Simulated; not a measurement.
# How the lattice of InPd takes up heat

InPd (space group Pm3̄m, No. 221), with a = 3.247 Å. The phonons behind the curve were computed with PBEsol by linear response on a 4 × 4 × 4 mesh of wavevectors (a plane-wave cutoff of 420 eV and 16 × 16 × 16 k-points), at the computed lattice constants.

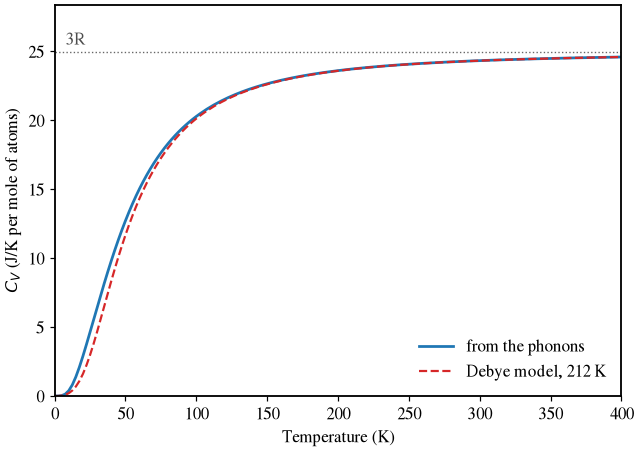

At 300 K the heat capacity is 24.3 J/K per mole of atoms, 98 % of the classical 3R = 24.9. Half of 3R is reached at 49 K and 90 % at 143 K. The highest phonon frequency is 174 cm⁻¹, which corresponds to 251 K: far below that temperature the stiffest modes are hardly excited. The dashed line is a Debye model with 212 K, taken from the second moment of the spectrum. It departs most near 30 K, where it is 1.8 J/K lower than the sum over the computed modes. All of this is harmonic, at constant volume.

Measured cost: 8.6 min on 4 threads of Arm Neoverse V2, shared host (DFPT phonons, PBEsol, InPd, 2 atoms, k-mesh 16×16×16, cutoff 420 eV, q-mesh 4×4×4).
